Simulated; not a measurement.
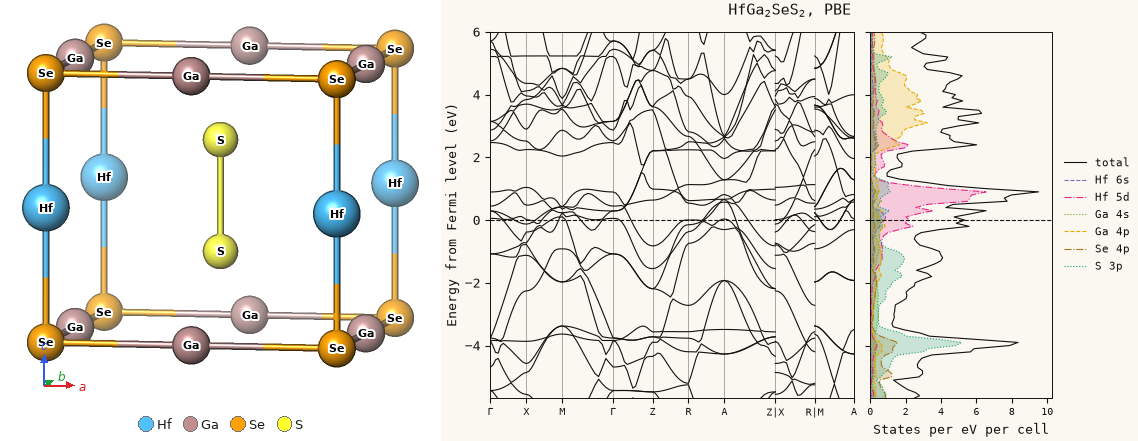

Band structure and density of states, beside the structure. Energies are counted from the Fermi level. The partial curves are projected on Löwdin-orthogonalised atomic shells.

This input was run:

```
crystal:
  lattice:
    - [5.4687713763, 0.0, 0.0]
    - [0.0, 5.4687713763, 0.0]
    - [0.0, 0.0, 4.990995688]
  atoms:
    - { symbol: Hf, position: [0.0, 0.0, 0.5] }
    - { symbol: Ga, position: [0.0, 0.5, 0.0] }
    - { symbol: Ga, position: [0.5, 0.0, 0.0] }
    - { symbol: Se, position: [0.0, 0.0, 0.0] }
    - { symbol: S, position: [0.5, 0.5, 0.292169071] }
    - { symbol: S, position: [0.5, 0.5, 0.707830929] }
basis:
  ecutwfc: 420
kpoints:
  mp_grid: { grid: [8, 8, 8] }
  band_path:
    path:
      - [[0.0, 0.0, 0.0], [0.0, 0.5, 0.0], [0.5, 0.5, 0.0], [0.0, 0.0, 0.0], [0.0, 0.0, 0.5], [0.0, 0.5, 0.5], [0.5, 0.5, 0.5], [0.0, 0.0, 0.5]]
      - [[0.0, 0.5, 0.0], [0.0, 0.5, 0.5]]
      - [[0.5, 0.5, 0.0], [0.5, 0.5, 0.5]]
    npoints: 14
hamiltonian:
  xc: pbe
scf:
  occupations: { method: gaussian, width: 0.1 }
  n_extra_bands: 15
output:
  forces: true
  stress: true
  eigenvalues: true
  populations: true
  dos: { projected: true, de: 0.02, nscf_kmesh: { grid: [10, 10, 10] } }
  bader: true
  write_density: true
  write_potential: true
  elf: true
  volumetric_format: npy
```

Run as:
```bash
dft run input.yaml --threads 1 --pin off --max-ram 2560MiB --backend cpu --events-out ev --progress --plain --runs-dir out
```

Does this material conduct, going by its bands?

Answer. A metal: bands cross the Fermi level along this path.

The structure is an invented one, so it need not be a known or stable phase. Spin-orbit coupling is left out, which matters for Hf.

The PBE single point behind this (6 atoms in its input) needed 74 s (wall time) on one thread of AMD EPYC 9R45 (Zen 5), with a peak memory of 1 GiB. The host was shared with other jobs. The program was a development build.
